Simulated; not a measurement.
Geometry relaxation, with input and output: LaPd$_{3}$B (part 1 of 2)

- system: LaPd$_{3}$B (Pm-3m, 5 atoms in the cell)
- method: DFT, r2SCAN, PAW with the program's default frozen-core files, scalar-relativistic, no spin polarisation

The structure derives from an entry of the Crystallography Open Database. It belongs to a series of runs on one base structure; here: product relaxed, PAW files.

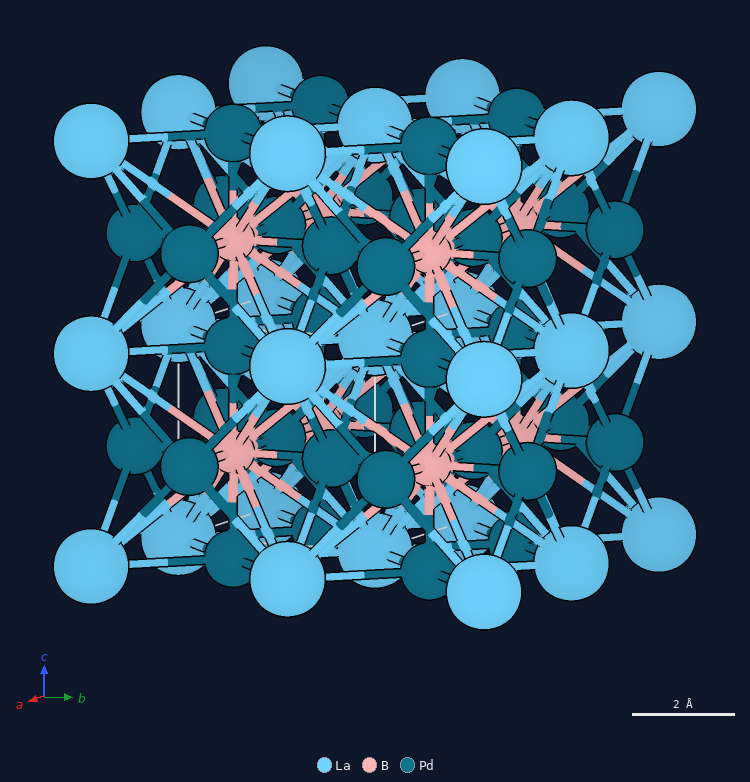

Fig. 1: The starting structure (ball-and-stick view of the cell of the calculation, repeated 2 × 2 × 2, seen slightly off an axis).

## Key numbers

```csv
quantity,value
outcome,converged
space group (tolerance 0.01 Å),Pm-3m (221)
electrons treated,68
free energy,−27381.2952 eV
Fermi energy,16.572 eV
pressure,0.02 GPa
final volume,84.66 Å³
largest force (length of the vector) at the end,under 0.001 eV/Å
final cell,"a = 4.391 Å, b = 4.391 Å, c = 4.391 Å, α = 90.00°, β = 90.00°, γ = 90.00°"
hardware,"2 threads of Arm Neoverse V1, 24 GiB of memory available, shared host"
wall time,42 s (CPU time 83 s)
peak memory,0.66 GiB
```

## The input
```yaml
crystal:
  lattice:
    - [4.229, 0.0, 0.0]
    - [0.0, 4.229, 0.0]
    - [0.0, 0.0, 4.229]
  atoms:
    - { symbol: La, position: [0.0, 0.0, 0.0] }
    - { symbol: B, position: [0.5, 0.5, 0.5] }
    - { symbol: Pd, position: [0.0, 0.5, 0.5] }
    - { symbol: Pd, position: [0.5, 0.0, 0.5] }
    - { symbol: Pd, position: [0.5, 0.5, 0.0] }
kpoints:
  mp_grid: { grid: [8, 8, 8] }
scf:
  occupations: { method: fermi_dirac, width: 0.05 }
hamiltonian:
  xc: r2scan
  pseudopotentials: { kind: paw }
output:
  forces: true
  stress: true
  eigenvalues: true
relax:
  f_tol: 0.005
  max_steps: 50
  cell: {}
```

Launch command:
```bash
dft run input.yaml --threads 2 --pin off --max-ram 5120MiB --backend cpu --events-out ev --progress --plain --runs-dir out
```

## What the program printed
```
Engine: dft, aarch64-unknown-linux-gnu
Pseudopotentials: kind: paw
Pseudopotential: La, paw, valence charge 11, recommended cutoff 500 eV (meta_gga), La.paw
Pseudopotential: B, paw, valence charge 3, recommended cutoff 500 eV (meta_gga), B.paw
Pseudopotential: Pd, paw, valence charge 18, recommended cutoff 500 eV (meta_gga), Pd.paw
Functional definition: r2SCAN
  parameter k0 = 0.174
  parameter k1 = 0.065
  parameter a1 = 4.9479
  exchange = r2scan_x(k0 = k0, k1 = k1, a1 = a1)
  correlation = r2scan_c
Crystal: 5 atoms, lattice volume = 75.633 Å³
Basis set: ecut = 500 eV, 1935 PW (Γ), exchange–correlation on 128×128×128 points (64 copies of the dense FFT grid, shifted against one another)
Bands: 41, of which v1, the nominal top of the filled ones, is band 34 counted from 1 (33 counted from 0)
Symmetry: 48 space group operations
Space group: Pm-3m (ITA 221), of the structure as read, at distance tolerance 4.2e-5 Å
k-points: 35 of 512
Non-local potential: La, projectors of the file, l = 0: 3, l = 1: 2, l = 2: 2, l = 3: 3
Non-local potential: B, projectors of the file, l = 0: 2, l = 1: 2, l = 2: 1
Non-local potential: Pd, projectors of the file, l = 0: 2, l = 1: 2, l = 2: 2, l = 3: 1
PAW form: soft (Blöchl's): semilocal exchange-correlation on the pseudo side does not see the compensation charge
PAW frozen core: La, regenerated for the run's functional (the file was generated under x = pbe(κ = 0.804, μ = 0.2195149727645171), c = pbe(β = 0.06672455060314922))
PAW frozen core: B, regenerated for the run's functional (the file was generated under x = pbe(κ = 0.804, μ = 0.2195149727645171), c = pbe(β = 0.06672455060314922))
PAW frozen core: Pd, regenerated for the run's functional (the file was generated under x = pbe(κ = 0.804, μ = 0.2195149727645171), c = pbe(β = 0.06672455060314922))
PAW one-centre angular grid: La, 974 points (default); XC on 160 Gauss nodes
PAW one-centre angular grid: B, 302 points (default); XC on 160 Gauss nodes
PAW one-centre angular grid: Pd, 590 points (default); XC on 160 Gauss nodes
Initial density: superposition of atomic densities (neutral atoms: chi_scale 0, normalization atom), corrected by the library's trained network
Initial wavefunctions: pseudopotential atomic-orbital guess
Functional: x = r2scan, c = r2scan; τ floored in thin density (d = 2e-4 eV/Å³)
SCF iter   1: F=—  HF=-27380.710920 eV  |F-HF|=—  |Δ(HF+E_count)|=         —  Δρ=1.42e-2  dr2=2.14e-1  dr2_τ=1.39e-1  ethr=1.77e-3  ⟨swp⟩=5.4  Hψ=5089  notcnv=0  defer=7
preconditioner: auto → Kerker (q_TF=auto, 2.680 Å⁻¹)  [metal: Δε(μ)=0.008 eV  Ē_g=8.479 eV  σ=0.050 eV  W_gap=0.04  n_scr=26 (ndim 8)  ℏωp=27.7 eV  f_vac=0.000  D(μ)=4.24/eV (n_scr^D=32)]
SCF iter   2: F=—  HF=-27380.798140 eV  |F-HF|=—  |Δ(HF+E_count)|=   8.72e-2  Δρ=7.15e-3  dr2=4.75e-2  dr2_τ=2.30e-3  ethr=3.14e-4  ⟨swp⟩=3.0  Hψ=2745  notcnv=0  defer=50
SCF iter   3: F=—  HF=-27380.791354 eV  |F-HF|=—  |Δ(HF+E_count)|=   6.79e-3  Δρ=2.24e-3  dr2=8.50e-3  dr2_τ=3.76e-4  ethr=6.99e-5  ⟨swp⟩=3.3  Hψ=2573  notcnv=0  defer=51
SCF iter   4: F=—  HF=-27380.790442 eV  |F-HF|=—  |Δ(HF+E_count)|=   9.12e-4  Δρ=8.93e-4  dr2=5.30e-4  dr2_τ=4.77e-5  ethr=1.25e-5  ⟨swp⟩=2.7  Hψ=2735  notcnv=0  defer=51
SCF iter   5: F=—  HF=-27380.790470 eV  |F-HF|=—  |Δ(HF+E_count)|=   2.79e-5  Δρ=2.43e-4  dr2=8.18e-5  dr2_τ=2.86e-6  ethr=7.80e-7  ⟨swp⟩=2.1  Hψ=2585  notcnv=0  defer=51
SCF iter   6: F=—  HF=-27380.790479 eV  |F-HF|=—  |Δ(HF+E_count)|=   9.64e-6  Δρ=8.15e-5  dr2=9.44e-6  dr2_τ=7.05e-7  ethr=1.20e-7  ⟨swp⟩=2.1  Hψ=2247  notcnv=0  defer=48
SCF iter   7: F=—  HF=-27380.790479 eV  |F-HF|=—  |Δ(HF+E_count)|=   3.79e-7  Δρ=2.33e-5  dr2=7.26e-7  dr2_τ=8.10e-9  ethr=1.39e-8  ⟨swp⟩=2.0  Hψ=2151  notcnv=0  defer=48
SCF iter   8: F=-27380.790479 eV  HF=-27380.790479 eV  |F-HF|=1.14e-8  |Δ(HF+E_count)|=   4.75e-8  Δρ=5.36e-6  dr2=3.44e-8  dr2_τ=1.03e-9  ethr=1.47e-10  ⟨swp⟩=10.2  Hψ=6801  notcnv=0
SCF 1 converged in 8 iterations: F = -27380.790479 eV  dr2 = 3.44e-8
  greatest PAW one-centre occupation: 1.003 electrons in one spin orbital (limit 2), on the Pd atom at site 4 (counted from 0), in its partial waves of l = 0
relax step   1: F+E_penalty+E_count = -27380.79047896 eV  Δ(F+E_penalty+E_count) = +0.000e0 eV  max|allowed force component| = 5.575e-29 eV/Å  Δτ_max = 0.0000 Å  P = +19.884 GPa  Ω = 75.633 Å³  (8 SCF iters, dr2 threshold 1.00e-7 eV, accepted)
Crystal: 5 atoms, lattice volume = 87.243 Å³
Basis set: ecut = 500 eV, 2205 PW (Γ), exchange–correlation on 128×128×128 points (64 copies of the dense FFT grid, shifted against one another)
Initial density: handed on by an earlier stage of this run
Initial wavefunctions: those handed on with the density
SCF iter   1: F=—  HF=-27379.737920 eV  |F-HF|=—  |Δ(HF+E_count)|=         —  Δρ=4.13e-2  dr2=2.39e0  dr2_τ=1.29e0  ethr=3.10e-3  ⟨swp⟩=11.3  Hψ=7219  notcnv=0  defer=5
preconditioner: auto → Kerker (q_TF=auto, 2.617 Å⁻¹)  [metal: Δε(μ)=0.030 eV  Ē_g=7.823 eV  σ=0.050 eV  W_gap=0.15  n_scr=26 (ndim 8)  ℏωp=25.8 eV  f_vac=0.000  D(μ)=3.41/eV (n_scr^D=26)]
SCF iter   2: F=—  HF=-27381.259163 eV  |F-HF|=—  |Δ(HF+E_count)|=    1.52e0  Δρ=1.84e-2  dr2=1.80e-1  dr2_τ=7.92e-2  ethr=3.10e-3  ⟨swp⟩=2.6  Hψ=2533  notcnv=0  defer=50
SCF iter   3: F=—  HF=-27381.259519 eV  |F-HF|=—  |Δ(HF+E_count)|=   3.56e-4  Δρ=8.64e-3  dr2=7.05e-2  dr2_τ=2.84e-3  ethr=2.65e-4  ⟨swp⟩=2.1  Hψ=2099  notcnv=0  defer=50
SCF iter   4: F=—  HF=-27381.249637 eV  |F-HF|=—  |Δ(HF+E_count)|=   9.88e-3  Δρ=2.18e-3  dr2=5.58e-3  dr2_τ=2.99e-4  ethr=1.04e-4  ⟨swp⟩=3.9  Hψ=2695  notcnv=0  defer=50
SCF iter   5: F=—  HF=-27381.249283 eV  |F-HF|=—  |Δ(HF+E_count)|=   3.54e-4  Δρ=6.16e-4  dr2=3.93e-4  dr2_τ=1.72e-5  ethr=8.21e-6  ⟨swp⟩=2.5  Hψ=2345  notcnv=0  defer=50
SCF iter   6: F=—  HF=-27381.249283 eV  |F-HF|=—  |Δ(HF+E_count)|=   1.06e-7  Δρ=2.23e-4  dr2=4.43e-5  dr2_τ=1.40e-6  ethr=5.77e-7  ⟨swp⟩=2.0  Hψ=2518  notcnv=0  defer=49
SCF iter   7: F=—  HF=-27381.249289 eV  |F-HF|=—  |Δ(HF+E_count)|=   5.89e-6  Δρ=5.99e-5  dr2=3.02e-6  dr2_τ=1.09e-7  ethr=6.51e-8  ⟨swp⟩=2.0  Hψ=2170  notcnv=0  defer=49
SCF iter   8: F=-27381.249290 eV  HF=-27381.249290 eV  |F-HF|=5.25e-8  |Δ(HF+E_count)|=   1.30e-6  Δρ=1.19e-5  dr2=1.31e-7  dr2_τ=2.93e-9  ethr=7.35e-10  ⟨swp⟩=10.8  Hψ=7812  notcnv=0
SCF 2 converged in 8 iterations: F = -27381.249290 eV  dr2 = 1.31e-7
relax step   2: F+E_penalty+E_count = -27381.24928989 eV  Δ(F+E_penalty+E_count) = -4.588e-1 eV  max|allowed force component| = 5.543e-29 eV/Å  Δτ_max = 0.0000 Å  P = -3.832 GPa  Ω = 87.243 Å³  energy of the carried Pulay correction = -1.221e-2 eV  (8 SCF iters, dr2 threshold 5.00e-7 eV, accepted)
Crystal: 5 atoms, lattice volume = 85.132 Å³
Basis set: ecut = 500 eV, 2109 PW (Γ), exchange–correlation on 128×128×128 points (64 copies of the dense FFT grid, shifted against one another)
iter 1 solved again at ethr=1.11e-4 eV; its pass at ethr=3.10e-3 eV (dr2=7.54e-2 eV) is discarded
SCF iter   1: F=—  HF=-27381.226702 eV  |F-HF|=—  |Δ(HF+E_count)|=         —  Δρ=7.10e-3  dr2=7.25e-2  dr2_τ=3.31e-2  ethr=1.11e-4  ⟨swp⟩=1.2  Hψ=7181  notcnv=0
preconditioner: auto → Kerker (q_TF=auto, 2.628 Å⁻¹)  [metal: Δε(μ)=0.047 eV  Ē_g=7.471 eV  σ=0.050 eV  W_gap=0.22  n_scr=26 (ndim 8)  ℏωp=26.1 eV  f_vac=0.000  D(μ)=3.61/eV (n_scr^D=26)]
SCF iter   2: F=—  HF=-27381.282165 eV  |F-HF|=—  |Δ(HF+E_count)|=   5.55e-2  Δρ=2.91e-3  dr2=4.21e-3  dr2_τ=2.23e-3  ethr=1.07e-4  ⟨swp⟩=2.9  Hψ=2329  notcnv=0
SCF iter   3: F=—  HF=-27381.282347 eV  |F-HF|=—  |Δ(HF+E_count)|=   1.82e-4  Δρ=1.29e-3  dr2=1.37e-3  dr2_τ=6.67e-5  ethr=6.20e-6  ⟨swp⟩=2.4  Hψ=2420  notcnv=0
SCF iter   4: F=—  HF=-27381.282213 eV  |F-HF|=—  |Δ(HF+E_count)|=   1.34e-4  Δρ=2.53e-4  dr2=1.44e-4  dr2_τ=2.24e-6  ethr=2.01e-6  ⟨swp⟩=2.4  Hψ=2511  notcnv=0
SCF iter   5: F=—  HF=-27381.282199 eV  |F-HF|=—  |Δ(HF+E_count)|=   1.36e-5  Δρ=7.34e-5  dr2=9.53e-6  dr2_τ=4.56e-7  ethr=2.12e-7  ⟨swp⟩=2.0  Hψ=1945  notcnv=0
SCF iter   6: F=-27381.282200 eV  HF=-27381.282200 eV  |F-HF|=1.78e-7  |Δ(HF+E_count)|=   8.93e-7  Δρ=1.60e-5  dr2=2.04e-7  dr2_τ=5.62e-9  ethr=7.35e-10  ⟨swp⟩=6.3  Hψ=7734  notcnv=0
SCF 3 converged in 6 iterations: F = -27381.282200 eV  dr2 = 2.04e-7
relax step   3: F+E_penalty+E_count = -27381.28220044 eV  Δ(F+E_penalty+E_count) = -3.291e-2 eV  max|allowed force component| = 1.007e-29 eV/Å  Δτ_max = 0.0000 Å  P = -0.774 GPa  Ω = 85.132 Å³  energy of the carried Pulay correction = -1.012e-2 eV  (6 SCF iters, dr2 threshold 5.00e-7 eV, accepted)
Crystal: 5 atoms, lattice volume = 84.658 Å³
iter 1 solved again at ethr=5.25e-6 eV; its pass at ethr=3.10e-3 eV (dr2=3.57e-3 eV) is discarded
SCF iter   1: F=—  HF=-27381.280932 eV  |F-HF|=—  |Δ(HF+E_count)|=         —  Δρ=1.63e-3  dr2=3.80e-3  dr2_τ=1.75e-3  ethr=5.25e-6  ⟨swp⟩=2.5  Hψ=7002  notcnv=0
preconditioner: auto → Kerker (q_TF=auto, 2.630 Å⁻¹)  [metal: Δε(μ)=0.054 eV  Ē_g=7.557 eV  σ=0.050 eV  W_gap=0.26  n_scr=26 (ndim 8)  ℏωp=26.2 eV  f_vac=0.000  D(μ)=3.66/eV (n_scr^D=26)]
SCF iter   2: F=—  HF=-27381.283864 eV  |F-HF|=—  |Δ(HF+E_count)|=   2.93e-3  Δρ=6.81e-4  dr2=2.35e-4  dr2_τ=1.18e-4  ethr=5.25e-6  ⟨swp⟩=2.0  Hψ=2071  notcnv=0
SCF iter   3: F=—  HF=-27381.283875 eV  |F-HF|=—  |Δ(HF+E_count)|=   1.16e-5  Δρ=3.07e-4  dr2=7.76e-5  dr2_τ=3.63e-6  ethr=3.46e-7  ⟨swp⟩=2.5  Hψ=2341  notcnv=0
SCF iter   4: F=—  HF=-27381.283867 eV  |F-HF|=—  |Δ(HF+E_count)|=   8.34e-6  Δρ=7.02e-5  dr2=8.98e-6  dr2_τ=2.22e-7  ethr=1.14e-7  ⟨swp⟩=2.5  Hψ=2618  notcnv=0
SCF iter   5: F=-27381.283866 eV  HF=-27381.283866 eV  |F-HF|=1.17e-7  |Δ(HF+E_count)|=   1.11e-6  Δρ=1.53e-5  dr2=4.26e-7  dr2_τ=2.09e-8  ethr=7.35e-10  ⟨swp⟩=5.9  Hψ=7179  notcnv=0
SCF 4 converged in 5 iterations: F = -27381.283866 eV  dr2 = 4.26e-7
relax step   4: F+E_penalty+E_count = -27381.28386570 eV  Δ(F+E_penalty+E_count) = -1.665e-3 eV  max|allowed force component| = 5.522e-29 eV/Å  Δτ_max = 0.0000 Å  P = -0.025 GPa  Ω = 84.658 Å³  energy of the carried Pulay correction = -9.644e-3 eV  (5 SCF iters, dr2 threshold 5.00e-7 eV, accepted)
Basis set: ecut = 500 eV, 2109 PW (Γ), exchange–correlation on 144×144×144 points (64 copies of the dense FFT grid, shifted against one another)
Initial wavefunctions: pseudopotential atomic-orbital guess (no wavefunctions were taken with the density)
iter 1 solved again at ethr=5.12e-8 eV; its pass at ethr=3.10e-3 eV (dr2=3.48e-5 eV) is discarded
SCF iter   1: F=—  HF=-27381.295116 eV  |F-HF|=—  |Δ(HF+E_count)|=         —  Δρ=5.04e-4  dr2=3.11e-5  dr2_τ=1.86e-4  ethr=5.12e-8  ⟨swp⟩=3.1  Hψ=9275  notcnv=0
preconditioner: auto → Kerker (q_TF=auto, 2.630 Å⁻¹)  [metal: Δε(μ)=0.055 eV  Ē_g=7.572 eV  σ=0.050 eV  W_gap=0.26  n_scr=26 (ndim 8)  ℏωp=26.2 eV  f_vac=0.000  D(μ)=3.67/eV (n_scr^D=26)]
SCF iter   2: F=—  HF=-27381.295180 eV  |F-HF|=—  |Δ(HF+E_count)|=   6.45e-5  Δρ=2.67e-4  dr2=1.16e-5  dr2_τ=7.93e-6  ethr=4.57e-8  ⟨swp⟩=2.0  Hψ=2471  notcnv=0
SCF iter   3: F=—  HF=-27381.295200 eV  |F-HF|=—  |Δ(HF+E_count)|=   1.96e-5  Δρ=7.10e-5  dr2=3.15e-6  dr2_τ=8.76e-7  ethr=1.71e-8  ⟨swp⟩=2.0  Hψ=2063  notcnv=0
SCF iter   4: F=—  HF=-27381.295198 eV  |F-HF|=—  |Δ(HF+E_count)|=   1.30e-6  Δρ=1.53e-5  dr2=1.40e-7  dr2_τ=2.22e-8  ethr=4.63e-9  ⟨swp⟩=2.2  Hψ=2141  notcnv=0
SCF iter   5: F=—  HF=-27381.295198 eV  |F-HF|=—  |Δ(HF+E_count)|=   8.44e-8  Δρ=3.00e-6  dr2=1.00e-8  dr2_τ=1.29e-9  ethr=2.06e-10  ⟨swp⟩=2.0  Hψ=2210  notcnv=0
SCF iter   6: F=—  HF=-27381.295198 eV  |F-HF|=—  |Δ(HF+E_count)|=   6.91e-9  Δρ=1.11e-6  dr2=1.12e-9  dr2_τ=8.61e-11  ethr=1.48e-11  ⟨swp⟩=2.0  Hψ=2189  notcnv=0
SCF iter   7: F=-27381.295198 eV  HF=-27381.295198 eV  |F-HF|=2.91e-11  |Δ(HF+E_count)|=  4.84e-10  Δρ=1.98e-7  dr2=2.21e-11  dr2_τ=3.11e-12  ethr=1.00e-12  ⟨swp⟩=3.8  Hψ=6318  notcnv=0
SCF 5 converged in 7 iterations: F = -27381.295198 eV  dr2 = 2.21e-11
relax step   5: F+E_penalty+E_count = -27381.29519841 eV  Δ(F+E_penalty+E_count) = -1.133e-2 eV  max|allowed force component| = 8.015e-29 eV/Å  Δτ_max = 0.0000 Å  P = +0.020 GPa  Ω = 84.658 Å³  stress off target by 2.01e-2 GPa  SCF on the basis re-selected at this cell (its energy is not comparable with the rows above)  (7 SCF iters)
```
